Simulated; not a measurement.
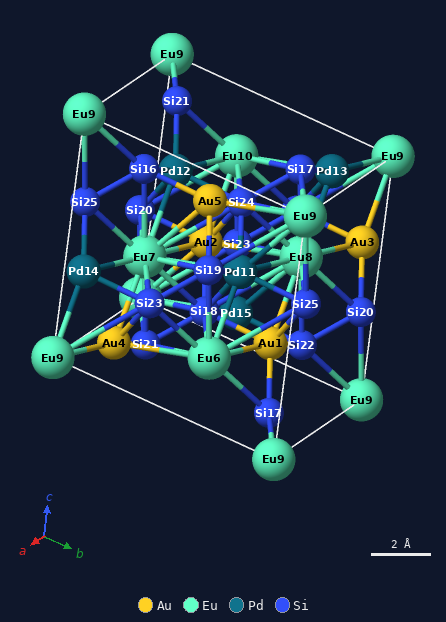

**Figure 1.** The structure as given in the input (ball-and-stick view of the cell of the calculation, seen slightly off an axis; atoms are numbered from 1 in the order of the input). An atom can appear more than once, as a periodic image.

**Run report: EuPdAuSi$_{2}$, single-point calculation (part 1 of 2)**

EuPdAuSi$_{2}$ (I-4m2, 25 atoms in the cell), computed with DFT PBEsol, scalar-relativistic, plane waves, PAW, spin-polarised.

The structure derives from a Materials Project entry. It belongs to a series of runs on one base structure; here: all 5 sites taken by Eu. Figures and captions count atoms from 1; the log counts them from 0 in places.

### Input file
```yaml
crystal:
  lattice:
    - [-6.3403501874, -2.1134500625, -5.0039065279]
    - [2.1134500625, -6.3403501874, 5.0039065279]
    - [-2.1134500625, 6.3403501874, 5.0039065279]
  atoms:
    - { symbol: Au, position: [0.5, 0.75, 0.25] }
    - { symbol: Au, position: [0.3, 0.35, 0.45] }
    - { symbol: Au, position: [0.1, 0.95, 0.65] }
    - { symbol: Au, position: [0.7, 0.15, 0.05] }
    - { symbol: Au, position: [0.9, 0.55, 0.85] }
    - { symbol: Eu, position: [0.8, 0.6, 0.2], spin: 7.28 }
    - { symbol: Eu, position: [0.6, 0.2, 0.4], spin: 7.28 }
    - { symbol: Eu, position: [0.4, 0.8, 0.6], spin: 7.28 }
    - { symbol: Eu, position: [0.0, 0.0, 0.0], spin: 7.28 }
    - { symbol: Eu, position: [0.2, 0.4, 0.8], spin: 7.28 }
    - { symbol: Pd, position: [0.7, 0.65, 0.55] }
    - { symbol: Pd, position: [0.5, 0.25, 0.75] }
    - { symbol: Pd, position: [0.3, 0.85, 0.95] }
    - { symbol: Pd, position: [0.9, 0.05, 0.35] }
    - { symbol: Pd, position: [0.1, 0.45, 0.15] }
    - { symbol: Si, position: [0.8, 0.2167736116, 0.8167736116] }
    - { symbol: Si, position: [0.6, 0.8167736116, 0.0167736116] }
    - { symbol: Si, position: [0.4, 0.4167736116, 0.2167736116] }
    - { symbol: Si, position: [0.0, 0.6167736116, 0.6167736116] }
    - { symbol: Si, position: [0.2, 0.0167736116, 0.4167736116] }
    - { symbol: Si, position: [0.4, 0.1832263884, 0.9832263884] }
    - { symbol: Si, position: [0.2, 0.7832263884, 0.1832263884] }
    - { symbol: Si, position: [0.0, 0.3832263884, 0.3832263884] }
    - { symbol: Si, position: [0.6, 0.5832263884, 0.7832263884] }
    - { symbol: Si, position: [0.8, 0.9832263884, 0.5832263884] }
basis:
  ecutwfc: 420
kpoints:
  mp_grid: { grid: [4, 4, 4] }
hamiltonian:
  xc: pbesol
scf:
  occupations: { method: gaussian, width: 0.05 }
  lower_state_search: "off"
output:
  forces: true
  stress: true
  eigenvalues: true
  populations: true
  write_density: true
  write_potential: true
  elf: true
  volumetric_format: npy
magnetization:
  spin_polarized: true
```

Hardware: 8 threads of Arm Neoverse V2, 24 GiB of memory available, shared host.

Command:
```bash
dft run input.yaml --threads 8 --pin off --max-ram 14336MiB --backend cpu --events-out ev --progress --plain --runs-dir out
```

### Log
```
Eu: projections on atomic orbitals take those of the free atom [Kr 4d10] 4f7 5s2 5p6 5d0 6s2, of charge +0.00 (hamiltonian.pseudopotentials.projection_atoms); the dataset's partial waves leave at most 1.0e-3 of an orbital's norm unspanned inside its sphere
Engine: dft, aarch64-unknown-linux-gnu
Pseudopotentials: kind: paw
Pseudopotential: Au, paw, valence charge 19, recommended cutoff 420 eV (normal), Au.paw
Pseudopotential: Eu, paw, valence charge 17, recommended cutoff 420 eV (normal), Eu.paw
Pseudopotential: Pd, paw, valence charge 18, recommended cutoff 420 eV (normal), Pd.paw
Pseudopotential: Si, paw, valence charge 4, recommended cutoff 420 eV (normal), Si.paw
Functional definition: PBEsol
  exchange = pbesol_x
  correlation = pbesol_c
Crystal: 25 atoms, lattice volume = 447.016 Å³
Basis set: ecut = 420 eV, 8737 PW (Γ), exchange–correlation on 120×120×120 points (8 copies of the dense FFT grid, shifted against one another)
Bands: 208, of which v1, the nominal top of the filled ones, is band 155 counted from 1 (154 counted from 0)
Symmetry: 20 space group operations
Space group: I-4m2 (ITA 119), of the structure as read, at distance tolerance 7.6e-5 Å
Magnetic group: BNS 119.315 (UNI 975), of the structure as read, at distance tolerance 7.6e-5 Å
k-points: 14 of 64 (time reversal used)
Non-local potential: Au, projectors of the file, l = 0: 3, l = 1: 2, l = 2: 2, l = 3: 1
Non-local potential: Eu, projectors of the file, l = 0: 3, l = 1: 2, l = 2: 2, l = 3: 3
Non-local potential: Pd, projectors of the file, l = 0: 2, l = 1: 2, l = 2: 2, l = 3: 1
Non-local potential: Si, projectors of the file, l = 0: 2, l = 1: 2, l = 2: 2
PAW form: soft (Blöchl's): semilocal exchange-correlation on the pseudo side does not see the compensation charge
PAW frozen core: Au, regenerated for the run's functional, and the local potential with it (the file was generated under x = pbe(κ = 0.804, μ = 0.2195149727645171), c = pbe(β = 0.06672455060314922))
PAW frozen core: Eu, regenerated for the run's functional, and the local potential with it (the file was generated under x = pbe(κ = 0.804, μ = 0.2195149727645171), c = pbe(β = 0.06672455060314922))
PAW frozen core: Pd, regenerated for the run's functional, and the local potential with it (the file was generated under x = pbe(κ = 0.804, μ = 0.2195149727645171), c = pbe(β = 0.06672455060314922))
PAW frozen core: Si, regenerated for the run's functional, and the local potential with it (the file was generated under x = pbe(κ = 0.804, μ = 0.2195149727645171), c = pbe(β = 0.06672455060314922))
PAW one-centre angular grid: Au, 590 points (default); XC on 64 Gauss nodes
PAW one-centre angular grid: Eu, 590 points (default); XC on 64 Gauss nodes
PAW one-centre angular grid: Pd, 590 points (default); XC on 64 Gauss nodes
PAW one-centre angular grid: Si, 110 points (default); XC on 64 Gauss nodes
Initial density: superposition of atomic densities (chi_scale 0.1, normalization cell, long waves kept (reshape's long-wave potential 0.02 eV rms))
Starting moments: Σ|m| = 36.4 μB on 5 of 25 sites
Initial wavefunctions: pseudopotential atomic-orbital guess
Functional: x = pbesol(κ = 0.804, μ = 0.12345679012345678), c = pbesol(β = 0.046)
SCF iter   1: F=—  HF=-149177.139701 eV  |F-HF|=—  |Δ(HF+E_count)|=         —  Δρ=2.51e-1 (↑2.51e-1 ↓2.35e-1)  dr2=1.45e3  dr2_m=1.92e1  M=20.896 μB ∫|m|=21.399 μB  β_m=0.30  ethr=3.10e-3  ⟨swp⟩=6.1  Hψ=22730  notcnv=0  defer=15
preconditioner: auto → Kerker (q_TF=auto, 2.567 Å⁻¹)  [metal: Δε(μ)=0.001 eV  Ē_g=7.977 eV  σ=0.050 eV  W_gap=0.01  n_scr=136 (ndim 8)  ℏωp=26.0 eV  f_vac=0.000  D(μ)=172.54/eV (n_scr^D=4412)]
spin=Collinear: Kerker preconditioning applied to the charge; magnetization (m = ρ↑ − ρ↓) channel mixes plain (no charge-response kernel on spin).
SCF iter   2: F=—  HF=-149345.988329 eV  |F-HF|=—  |Δ(HF+E_count)|=    1.69e2  Δρ=5.19e-1 (↑5.19e-1 ↓2.09e-1)  dr2=2.35e3  dr2_m=1.13e2  M=3.936 μB ∫|m|=4.155 μB  β_m=0.30  ethr=3.10e-3  ⟨swp⟩=6.8  Hψ=16730  notcnv=0  defer=870
SCF iter   3: F=—  HF=-149116.659576 eV  |F-HF|=—  |Δ(HF+E_count)|=    2.29e2  Δρ=2.03e-1 (↑1.79e-1 ↓2.03e-1)  dr2=1.54e1  dr2_m=1.47e2  M=32.668 μB ∫|m|=33.270 μB  β_m=1.00  ethr=3.10e-3  ⟨swp⟩=4.3  Hψ=13101  notcnv=0  defer=825
SCF iter   4: F=—  HF=-149082.906860 eV  |F-HF|=—  |Δ(HF+E_count)|=    3.38e1  Δρ=6.74e-2 (↑6.74e-2 ↓2.59e-2)  dr2=1.91e1  dr2_m=7.98e0  M=35.213 μB ∫|m|=36.029 μB  β_m=1.00  ethr=3.10e-3  ⟨swp⟩=3.5  Hψ=11884  notcnv=0  defer=796
SCF iter   5: F=—  HF=-149087.746011 eV  |F-HF|=—  |Δ(HF+E_count)|=    4.84e0  Δρ=3.08e-2 (↑3.08e-2 ↓7.38e-3)  dr2=6.91e0  dr2_m=9.86e-1  M=34.903 μB ∫|m|=35.688 μB  β_m=0.30  ethr=3.10e-3  ⟨swp⟩=3.0  Hψ=8339  notcnv=0  defer=821
Mixer restart at iter 5: flushing history
spin-set hold released at iteration 5 (site moments contracting): the magnetisation degrees of freedom join the quasi-Newton model from the next iteration; the mixer history was flushed
SCF iter   6: F=—  HF=-149110.003118 eV  |F-HF|=—  |Δ(HF+E_count)|=    2.23e1  Δρ=2.37e-2 (↑2.37e-2 ↓8.50e-3)  dr2=1.76e0  dr2_m=8.35e-1  M=32.942 μB ∫|m|=33.625 μB  β_m=0.41  ethr=2.23e-3  ⟨swp⟩=4.1  Hψ=13285  notcnv=0  defer=820
SCF iter   7: F=—  HF=-149124.987191 eV  |F-HF|=—  |Δ(HF+E_count)|=    1.50e1  Δρ=4.96e-2 (↑4.96e-2 ↓9.00e-3)  dr2=1.52e1  dr2_m=1.96e0  M=35.381 μB ∫|m|=35.846 μB  β_m=0.36  ethr=5.68e-4  ⟨swp⟩=4.2  Hψ=13549  notcnv=0  defer=805
SCF iter   8: F=—  HF=-149125.433142 eV  |F-HF|=—  |Δ(HF+E_count)|=   4.46e-1  Δρ=2.25e-2 (↑2.25e-2 ↓4.87e-3)  dr2=3.66e0  dr2_m=3.64e-1  M=34.573 μB ∫|m|=35.237 μB  β_m=0.40  ethr=5.68e-4  ⟨swp⟩=4.8  Hψ=14808  notcnv=0  defer=814
SCF iter   9: F=—  HF=-149125.194367 eV  |F-HF|=—  |Δ(HF+E_count)|=   2.39e-1  Δρ=1.47e-2 (↑1.47e-2 ↓3.25e-3)  dr2=6.07e-1  dr2_m=3.14e-1  M=33.139 μB ∫|m|=33.774 μB  β_m=0.70  ethr=5.68e-4  ⟨swp⟩=4.9  Hψ=12044  notcnv=0  defer=810
SCF iter  10: F=—  HF=-149125.173035 eV  |F-HF|=—  |Δ(HF+E_count)|=   2.13e-2  Δρ=4.36e-3 (↑4.36e-3 ↓1.77e-3)  dr2=4.25e-2  dr2_m=3.50e-2  M=33.496 μB ∫|m|=34.133 μB  β_m=0.85  ethr=1.96e-4  ⟨swp⟩=3.5  Hψ=6904  notcnv=0  defer=815
SCF iter  11: F=—  HF=-149125.174717 eV  |F-HF|=—  |Δ(HF+E_count)|=   1.68e-3  Δρ=3.79e-3 (↑3.79e-3 ↓6.55e-4)  dr2=5.09e-2  dr2_m=1.86e-2  M=33.461 μB ∫|m|=34.095 μB  β_m=0.74  ethr=1.37e-5  ⟨swp⟩=2.9  Hψ=8275  notcnv=0  defer=814
SCF iter  12: F=—  HF=-149125.172083 eV  |F-HF|=—  |Δ(HF+E_count)|=   2.63e-3  Δρ=1.67e-3 (↑1.67e-3 ↓3.01e-4)  dr2=1.23e-2  dr2_m=3.47e-3  M=33.527 μB ∫|m|=34.163 μB  β_m=0.87  ethr=1.37e-5  ⟨swp⟩=2.6  Hψ=5948  notcnv=0  defer=813
SCF iter  13: F=—  HF=-149125.171462 eV  |F-HF|=—  |Δ(HF+E_count)|=   6.22e-4  Δρ=2.47e-4 (↑2.47e-4 ↓1.21e-4)  dr2=2.72e-4  dr2_m=1.08e-4  M=33.582 μB ∫|m|=34.216 μB  β_m=0.86  ethr=3.98e-6  ⟨swp⟩=1.5  Hψ=5222  notcnv=0  defer=815
SCF iter  14: F=—  HF=-149125.171476 eV  |F-HF|=—  |Δ(HF+E_count)|=   1.47e-5  Δρ=3.40e-4 (↑3.40e-4 ↓3.17e-5)  dr2=5.56e-4  dr2_m=1.19e-4  M=33.603 μB ∫|m|=34.237 μB  β_m=0.86  ethr=8.76e-8  ⟨swp⟩=2.0  Hψ=7877  notcnv=0  defer=815
SCF iter  15: F=—  HF=-149125.171442 eV  |F-HF|=—  |Δ(HF+E_count)|=   3.45e-5  Δρ=9.73e-6 (↑9.73e-6 ↓7.67e-6)  dr2=1.74e-6  dr2_m=5.05e-8  M=33.590 μB ∫|m|=34.223 μB  β_m=0.90  ethr=8.76e-8  ⟨swp⟩=1.5  Hψ=5370  notcnv=0  defer=815
SCF iter  16: F=—  HF=-149125.171749 eV  |F-HF|=—  |Δ(HF+E_count)|=   3.08e-4  Δρ=2.34e-5 (↑2.34e-5 ↓4.02e-6)  dr2=3.33e-6  dr2_m=4.59e-7  M=33.589 μB ∫|m|=34.223 μB  β_m=0.90  ethr=5.62e-10  ⟨swp⟩=2.1  Hψ=9114  notcnv=0  defer=817
SCF iter  17: F=—  HF=-149125.171749 eV  |F-HF|=—  |Δ(HF+E_count)|=   1.72e-7  Δρ=8.62e-6 (↑8.62e-6 ↓1.24e-6)  dr2=3.69e-7  dr2_m=7.93e-8  M=33.591 μB ∫|m|=34.224 μB  β_m=0.81  ethr=5.62e-10  ⟨swp⟩=1.5  Hψ=5423  notcnv=0  defer=817
SCF iter  18: F=—  HF=-149125.171749 eV  |F-HF|=—  |Δ(HF+E_count)|=   4.77e-9  Δρ=9.26e-6 (↑9.26e-6 ↓7.26e-7)  dr2=4.27e-7  dr2_m=8.66e-8  M=33.591 μB ∫|m|=34.224 μB  β_m=0.60  ethr=3.23e-11  ⟨swp⟩=17.9  Hψ=48899  notcnv=0
SCF iter  19: F=-149125.171749 eV  HF=-149125.171749 eV  |F-HF|=5.24e-9  |Δ(HF+E_count)|=   2.21e-8  Δρ=1.15e-6 (↑1.15e-6 ↓2.16e-7)  dr2=6.39e-9  dr2_m=1.29e-9  M=33.590 μB ∫|m|=34.224 μB  ethr=3.23e-11  ⟨swp⟩=6.5  Hψ=31439  notcnv=0
SCF 1 converged in 19 iterations: F = -149125.171749 eV  dr2 = 6.39e-9
  greatest PAW one-centre occupation: 1.001 electrons in one spin orbital (limit 2), on the Au atom at site 4 (counted from 0), in its partial waves of l = 0
```

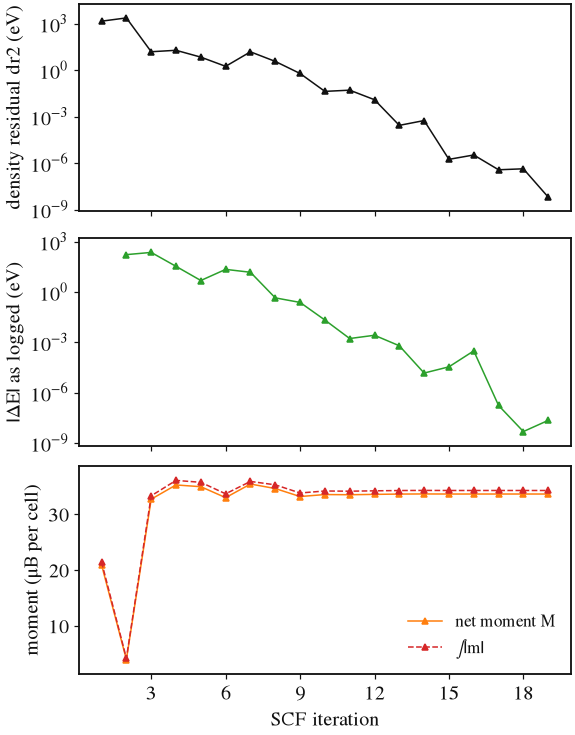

**Figure 2.** Convergence of the self-consistent field: density residual dr2, size of the energy change and magnetic moment against the SCF iteration. The residual falls unevenly and jumps up by a factor of two or more 2 times on the way down. The net moment goes from 20.9 to 33.6 μB per cell, with excursions between 3.9 and 35.4 on the way.

```
SCF converged after 19 iterations
Magnetization: 33.5904 μB (171.7952 up, 138.2048 down)
Absolute magnetization: 34.2315 μB (∫|ρ↑−ρ↓|, with the PAW one-centre terms)
Spin contamination: 0.5971 ħ² per cell (⟨S²⟩ above its minimum at these occupations)
Per-site moments (μB) at R_I (Å): [(-0.006402020545425962, 1.0307856537249453), (-0.006402020545425857, 1.0307856537249456), (-0.00640202054542637, 1.0307856537249451), (-0.006402020545425888, 1.0307856537249451), (-0.006402020545427221, 1.0307856537249456), (6.610306262161643, 1.3238025162030242), (6.610306262161642, 1.3238025162030247), (6.610306262161641, 1.3238025162030247), (6.610306262161644, 1.323802516203025), (6.610306262161643, 1.3238025162030242), (-0.0098363163386799, 1.0307856537249453), (-0.00983631633868074, 1.0307856537249453), (-0.009836316338679565, 1.0307856537249456), (-0.009836316338680717, 1.0307856537249456), (-0.009836316338680458, 1.0307856537249456), (-0.01346898589038266, 0.9641349916633037), (-0.01346898589038211, 0.9641349916633035), (-0.01346898589038255, 0.9641349916633037), (-0.013468985890382198, 0.9641349916633035), (-0.013468985890382005, 0.9641349916633035), (-0.013468985890381936, 0.9641349916633037), (-0.013468985890381547, 0.9641349916633035), (-0.013468985890381651, 0.9641349916633035), (-0.01346898589038136, 0.9641349916633035), (-0.013468985890382099, 0.9641349916633037)]
Free energy (F): -149125.171749 eV
Harris-Foulkes:  -149125.171749 eV  (|F-HF|=5.24e-9)
Internal energy: -149125.150876 eV  (E = F + TS)
E sigma→0 (E₀):  -149125.161312 eV
Entropy (-TS):   -0.020873 eV (-0.835 meV/atom)
Fermi energy:    14.919807 eV
--- Per-component energies (eV) ---
  E_band       = -2212.944233
  E_kinetic    = 7810.478843
  E_local      = -34100.209235  (includes V_loc(G=0)·N_el)
  E_nonlocal   = 4026.417096
  E_hartree    = 14280.042492
  E_xc         = -3437.805847
  E_vxc        = -3961.609982  (∫ρ·V_xc dr)
  E_paw        = -102633.393331  (= ΣΔE_a)
  E_vpaw       = -4548.108275  (= ΣTr[D̂ρ^β])
  E_aug_tail   = 0.007543  (compensation charges beyond the density's cutoff)
  E_ewald      = -35076.998213
  E_core_change = 6.309778  (= ΣΔE_core)
  E_smearing   = -0.020873  (= −TS)
  E_closure    = 0.000000  (closes the sum)
  Σ components = -149125.171749   (vs F -149125.171749, Δ=0.00e0)
--- Forces (eV/Å), atoms counted from 1 ---
  atom   1  Au     0.00000000    -0.00000000    -0.00000000
  atom   2  Au     0.00000000    -0.00000000    -0.00000000
  atom   3  Au     0.00000000    -0.00000000    -0.00000000
  atom   4  Au    -0.00000000    -0.00000000    -0.00000000
  atom   5  Au     0.00000000    -0.00000000    -0.00000000
  atom   6  Eu     0.00000000    -0.00000000    -0.00000000
  atom   7  Eu     0.00000000    -0.00000000     0.00000000
  atom   8  Eu     0.00000000    -0.00000000     0.00000000
  atom   9  Eu     0.00000000    -0.00000000    -0.00000000
  atom  10  Eu     0.00000000    -0.00000000    -0.00000000
  atom  11  Pd    -0.00000000    -0.00000000     0.00000000
  atom  12  Pd    -0.00000000     0.00000000     0.00000000
  atom  13  Pd    -0.00000000    -0.00000000     0.00000000
  atom  14  Pd    -0.00000000     0.00000000     0.00000000
  atom  15  Pd    -0.00000000    -0.00000000     0.00000000
  atom  16  Si     0.00000000    -0.00000000    -0.04295750
  atom  17  Si     0.00000000    -0.00000000    -0.04295750
  atom  18  Si    -0.00000000     0.00000000    -0.04295750
  atom  19  Si     0.00000000    -0.00000000    -0.04295750
  atom  20  Si     0.00000000    -0.00000000    -0.04295750
  atom  21  Si    -0.00000000     0.00000000     0.04295750
  atom  22  Si    -0.00000000     0.00000000     0.04295750
  atom  23  Si    -0.00000000     0.00000000     0.04295750
  atom  24  Si    -0.00000000     0.00000000     0.04295750
  atom  25  Si    -0.00000000     0.00000000     0.04295750
  max |Σ_I F_I| component: 4.03e-17 eV/Å
--- Stress (GPa, compression-positive) ---
       -0.205005       0.000000       0.000000
       -0.000000      -0.205005      -0.000000
        0.000000      -0.000000       0.385809
  P = ⅓ Tr σ = -0.0081 GPa (-0.081 kbar)
--- Band table (eV; the first three rows and the last of 28) ---
  k-point 0 ↑: bands = ["-91.7090", "-91.7090", "-91.7090", "-91.7090", "-91.7090", "-69.8238", "-69.8237", "-69.8237", "-69.8237", "-69.8237", "-43.0896", "-43.0896", "-43.0896", "-43.0896", "-43.0892", "-43.0892", "-43.0892", "-43.0892", "-43.0890", "-43.0890", "-43.0741", "-43.0740", "-43.0740", "-43.0740", "-43.0740", "-35.6010", "-35.6009", "-35.6009", "-35.6009", "-35.6009", "-35.5834", "-35.5834", "-35.5834", "-35.5834", "-35.5826", "-35.5826", "-35.5826", "-35.5826", "-35.5821", "-35.5821",
      "-26.0139", "-26.0084", "-26.0084", "-26.0084", "-26.0084", "-4.8334", "-4.8334", "-4.8334", "-4.8334", "-4.7949", "-4.7901", "-4.7901", "-4.7901", "-4.7901", "-4.7360", "-4.7360", "-4.7360", "-4.7360", "-4.7050", "-4.7050", "3.9502", "5.5134", "5.5134", "5.5134", "5.5134", "6.4180", "6.4180", "6.4180", "6.4180", "6.7484", "8.1272", "8.8220", "8.8220", "8.8220", "8.8220", "8.8865", "8.8865", "8.8865", "8.8865", "8.9644",
      "8.9644", "8.9881", "9.1465", "9.1465", "9.1465", "9.1465", "9.5556", "9.5556", "9.5556", "9.5556", "9.8263", "9.8263", "9.8263", "9.8263", "10.1021", "10.1021", "10.1021", "10.1021", "10.7240", "10.9750", "10.9750", "10.9750", "10.9750", "11.1344", "11.1344", "11.1344", "11.1344", "11.1994", "11.1994", "11.1994", "11.1994", "11.2134", "11.3384", "11.3384", "11.4920", "11.4920", "11.4920", "11.4920", "11.8316", "11.8316",
      "11.8316", "11.8316", "12.2579", "12.4145", "13.0139", "13.4159", "13.4159", "13.4159", "13.4159", "13.5349", "13.5349", "14.3414", "14.3414", "14.3414", "14.3414", "14.3981", "14.3981", "14.3981", "14.3981", "14.4694", "14.4694", "14.5864", "14.5864", "14.5864", "14.5864", "14.6162", "14.6367", "14.6367", "14.6367", "14.6367", "14.6601", "14.6601", "14.6601", "14.6601", "14.6683", "14.6683", "14.6683", "14.6683", "14.6731", "14.6856",
      "14.6989", "14.6989", "14.6989", "14.6989", "14.6990", "14.7058", "14.7058", "14.9600", "14.9600", "14.9600", "14.9600", "15.0893", "15.0893", "15.0893", "15.0893", "15.7934", "15.7934", "15.7934", "15.7934", "16.5607", "16.5607", "17.7396", "17.7396", "17.7396", "17.7396", "17.9498", "17.9498", "17.9498", "17.9498", "17.9795", "18.1388", "18.3823", "18.3823", "18.3823", "18.3823", "18.7303", "18.9870", "18.9870", "18.9870", "18.9870",
      "19.1559", "20.2716", "20.2716", "20.2716", "20.2716", "20.4769", "20.6158", "20.6158"]
```

Timing: the PBEsol single point behind this (25 atoms in its input) needed 1.8 min on 8 threads of Arm Neoverse V2. The machine was shared with other jobs. The program was a development build.
